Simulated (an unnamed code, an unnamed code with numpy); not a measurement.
# SiO2: Seebeck coefficient, 900 K against p-type doping, fitted and tested on a withheld row

System: SiO2, 4 Si and 8 O in the cell, space group I4/mmm. Cell as run: a = 6.867, b = 6.867, c = 6.867 Å, angles 98.4, 98.4, 135.0°, 12 atoms. From the study “SiO2: band edges, effective masses and transport”.

Method: DFT PBEsol, scalar-relativistic, plane waves, PAW; PAW set soft_1 (unnamed code). Settings shared by all rows: cutoff 600 eV. Semilocal functionals usually give gaps that are too small, and light masses that are too light along with them.

Boltzmann transport in rigid bands with a constant relaxation time, without phonon drag. Mean of the diagonal.

Computed values, one withheld:

| p-type doping (cm⁻³) | Seebeck coefficient, 900 K (μV/K) |
| --- | --- |
| 1.000e17 | 1017.5 |
| 1.000e18 | 819.1 |
| 3.000e18 | ? |
| 1.000e19 | 620.7 |
| 3.000e19 | 526.1 |
| 1.000e20 | 422.4 |
| 3.000e20 | 328.1 |
| 1.000e21 | 225.5 |

Q: Fit the rows given and predict the Seebeck coefficient, 900 K at p-type doping = 3.000e18 cm⁻³.

**Law.** For a non-degenerate semiconductor the Seebeck coefficient moves by (k/e) ln 10 = 198 μV/K for each decade of carriers, a straight line in log10 n. Only rows with |S| over 200 μV/K (a picked bound, near the onset of degeneracy) and past any maximum of |S| are used. In symbols, S = c0 + c1 log10 n, with Seebeck coefficient, 900 K in μV/K.

**Fit.** Least squares on 7 rows: the means are 19.2791 for log10 n and 565.629 for the value; the sums about the means are Sxx = 11.8636 and Sxy = -2350.38. So c1 = Sxy/Sxx = -198.117 and c0 = 565.629 − c1 × 19.2791 = 4385.16.

| p-type doping (cm⁻³) | log10 n | computed | fit | computed − fit |
| --- | --- | --- | --- | --- |
| 1.000e17 | 17 | 1017.5 | 1017.17 | 0.33 |
| 1.000e18 | 18 | 819.1 | 819.05 | 0.05 |
| 1.000e19 | 19 | 620.7 | 620.94 | -0.24 |
| 3.000e19 | 19.477 | 526.1 | 526.44 | -0.34 |
| 1.000e20 | 20 | 422.4 | 422.82 | -0.42 |
| 3.000e20 | 20.477 | 328.1 | 328.32 | -0.22 |
| 1.000e21 | 21 | 225.5 | 224.70 | 0.80 |

The slope is -198 μV/K a decade, 100 % of the non-degenerate 198.

**Prediction.** At p-type doping = 3.000e18 cm⁻³, log10 n = 18.477, so the law predicts 724.55 μV/K. The computed value is 724.4 μV/K, 0.15 below the prediction (under 0.1 % of it). The row lies between fitted rows, so this is an interpolation. The miss is smaller than the rms residual of the fit, 0.40.

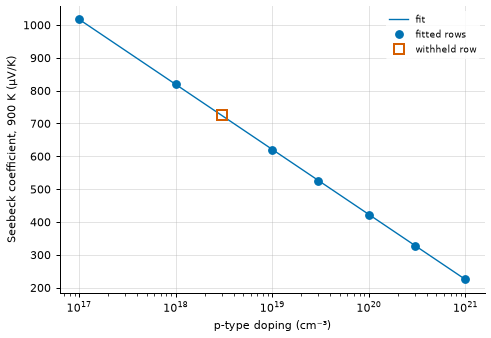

The rows, the fitted law and the withheld row.

Measured cost of this study's runs, whether or not they are used above (unnamed code, PBEsol, SiO2, 12 atoms, k-mesh 4×4×4, cutoff 600 eV), all on 4 threads of Arm Neoverse V1, shared host:

| run | dense mesh | runs | wall time |
| --- | --- | --- | --- |
| SCF | – | 1 | 3.9 s |
| cell relaxation | – | 2 | 15 to 18 s each |
| SCF, dense-mesh levels and bands, from a saved state | 10×10×10 | 1 | 30 s |
| SCF and states at listed k-points, from a saved state | – | 1 | 36 s |

Each time is that of one step. Some steps read the files of earlier runs, which need not all be listed here.

[Hosts, paths, dates, database ids (printed as entryN), source tags and the programs' standing remarks are cut or masked in the printed files.]
